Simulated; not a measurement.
# Which axis? Three views of SiGe

SiGe (space group P6₃mc, No. 186), a = 3.900 Å and c = 6.444 Å. The picture shows the structure after relaxing cell and atoms with PBEsol.

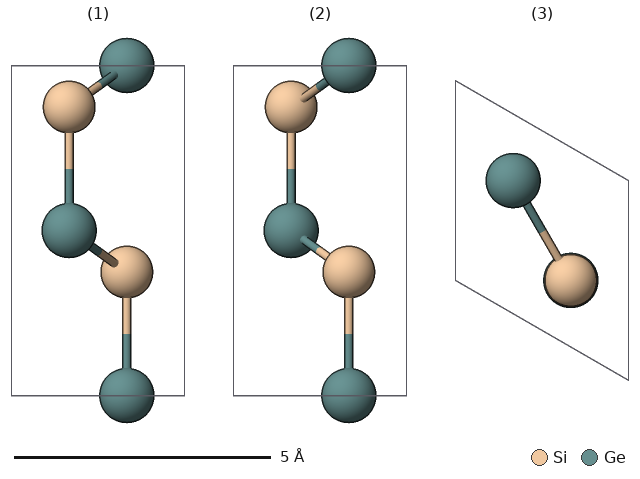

## Read from the plot

1. Which panel looks down c?

## Answers

1. Panel (3). Down c the outline of a hexagonal cell is a rhombus with angles of 60° and 120°, 3.90 Å on a side. The other two show rectangles of 3.38 by 6.44 Å, since a and b make an angle of 120° and so one of them is seen foreshortened.

Atoms that lie behind one another merge in such a view: the 5 balls drawn show at 5 places down a, 5 places down b and 2 places down c.

Whether SiGe takes this structure at room conditions isn't tested here.

The run (cell relaxation, PBEsol, SiGe, 4 atoms, k-mesh 12×12×6, cutoff 420 eV) took 9.1 s on 4 threads of Arm Neoverse V2, shared host.
